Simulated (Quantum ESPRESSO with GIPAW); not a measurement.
# ¹H MAS NMR of H₂SeO₃ from first principles

H₂SeO₃, orthorhombic, space group P2₁2₁2₁ (No. 19). Shieldings were computed by the GIPAW method with PBEsol in Quantum ESPRESSO, after the atoms had been relaxed in the given cell. Shifts (zero: tetramethylsilane) follow from the shieldings by a line fitted to 11 measured values of other solids, which scatter about it by 0.6 ppm. The spectrum is drawn from the tensors for spinning at 30 kHz in 9.4 T, with lines 0.50 ppm wide; couplings between nuclei are left out.

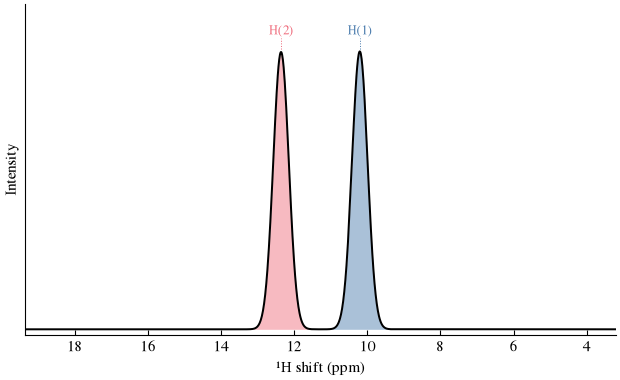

| site | neighbours | atoms in the computed cell | shift (ppm) |
| --- | --- | --- | --- |
| H(2) | one O at 1.05 Å, with a hydrogen bond to O at 1.49 Å | 4 | 12.36 |
| H(1) | one O at 1.02 Å, with a hydrogen bond to O at 1.63 Å | 4 | 10.20 |

The areas stand as 1 : 1, as the numbers of atoms on the sites do. H(1) is the most shielded site and therefore stands farthest to the right.

Wall times in the study that this comes from, which may hold more runs than are used here (PBEsol, H2SeO3, 24 atoms, k-mesh 4×3×2, cutoff 65 Ry), all on 4 MPI ranks of Arm Neoverse V1, shared host:

| program | run | wall time |
| --- | --- | --- |
| Quantum ESPRESSO's pw.x | SCF | 5.3 min |
| Quantum ESPRESSO's gipaw.x | NMR shieldings | 26 min |

Each time is that of one step. Some steps read the files of earlier runs, which need not all be listed here.

[This study's Quantum ESPRESSO runs used a patched development version (8.0dev).]
